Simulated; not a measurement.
# Te: electron bands

Tellurium (Te) in the trigonal space group P3₁21, with a = 4.454 Å and c = 5.924 Å. The plot shows bands taken from a PBEsol calculation by the program (a plane-wave cutoff of 420 eV and 9 × 9 × 6 k-points). Dots are the computed points. Zero is the top of the valence band.

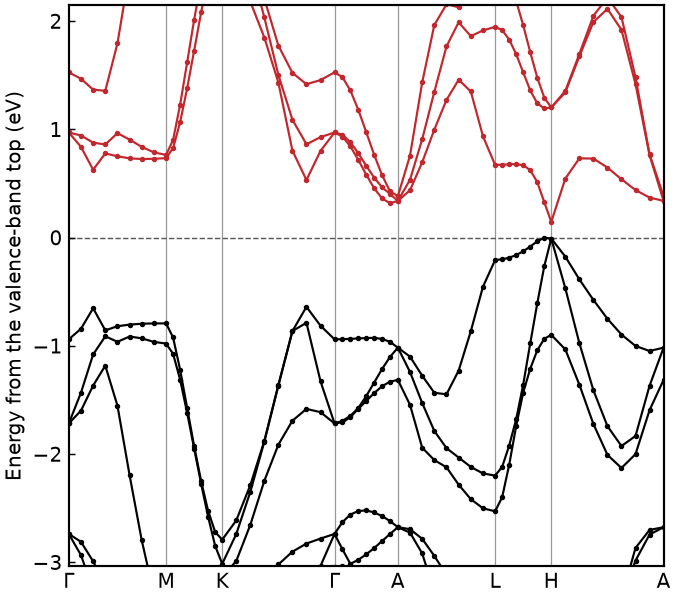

**Where on the path is the highest filled state?** Between H and L (about 12 % of the way from H).

**Where does the lowest empty state lie?** At H.

**Is the gap on this path direct, and how large is it?** It is indirect, but only by 8 meV: 0.15 eV.

No spin–orbit coupling is included, which for Te changes the bands noticeably.

What the underlying runs cost (PBEsol, Te, 3 atoms, k-mesh 9×9×6, cutoff 420 eV), all on 4 threads of Arm Neoverse N1, shared host:

| run | dense mesh | wall time |
| --- | --- | --- |
| SCF | – | 8.6 s |
| SCF, dense-mesh levels and bands, from a saved state | 12×12×6 | 23 s |
